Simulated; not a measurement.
# Valence spectra of 1T-SnSe₂ monolayer from ultraviolet to X-rays

1T-SnSe₂ monolayer, with a = 3.811 Å in the plane. A PBEsol calculation by the program (a plane-wave cutoff of 420 eV and 12 × 12 × 1 k-points). Each shell's density of states is weighted with its atomic cross section and its angular factor (linearly polarised light, analyser at 0°) and broadened (Gaussian of 0.3 eV, Lorentzian of 0.1 eV growing by 0.03 eV per eV of depth). Atoms further below the surface count less.

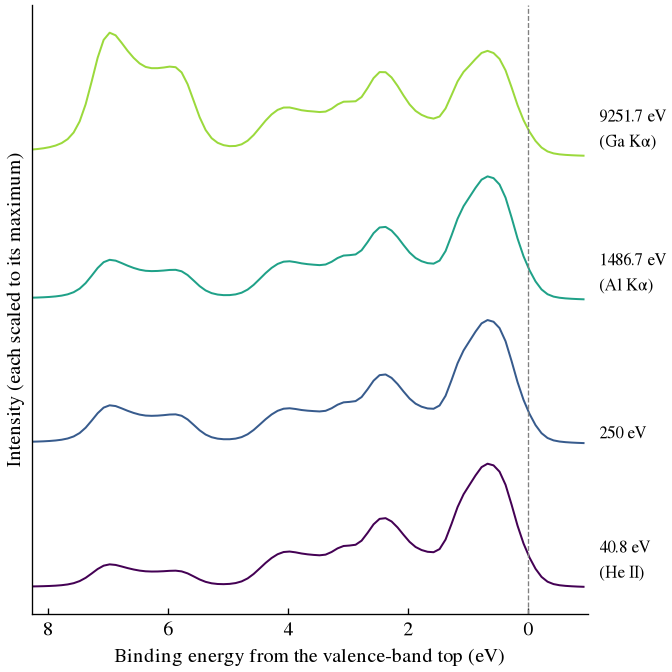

Shares of the plotted intensity:

```
    photon energy  Se 4p (%)  Sn 5s (%)  Se 4s (%)  Sn 5p (%)
  40.8 eV (He II)         84          4          3          7
           250 eV         77          9          8          4
1486.7 eV (Al Kα)         73          9          8          7
9251.7 eV (Ga Kα)         42         28         19         10
```

The strongest peak in the plot lies at 0.7 eV for 40.8 eV photons and at 7.0 eV for 9251.7 eV photons. Sn 5s gives 4 % of the plotted intensity at 40.8 eV and 28 % at 9251.7 eV. Other strong lines lie outside the plot: Se 4s at 11.8 eV (with 250, 1486.7 and 9251.7 eV photons) and Sn 4d at 21.1 eV. Measured levels of such inner shells lie deeper. Spin–orbit coupling, left out here, splits the Sn 4d line.

The levels are Kohn–Sham ones, so measured peaks can lie elsewhere, and satellites and background are missing. The run has no spin–orbit coupling, which matters for Se and Sn.

The run (SCF, states at listed k-points, fields at the nuclei and DOS, PBEsol, SnSe2, 3 atoms, k-mesh 12×12×1, cutoff 420 eV) took 4.8 s on 4 threads of Intel Xeon Platinum 8488C (Sapphire Rapids), shared host.
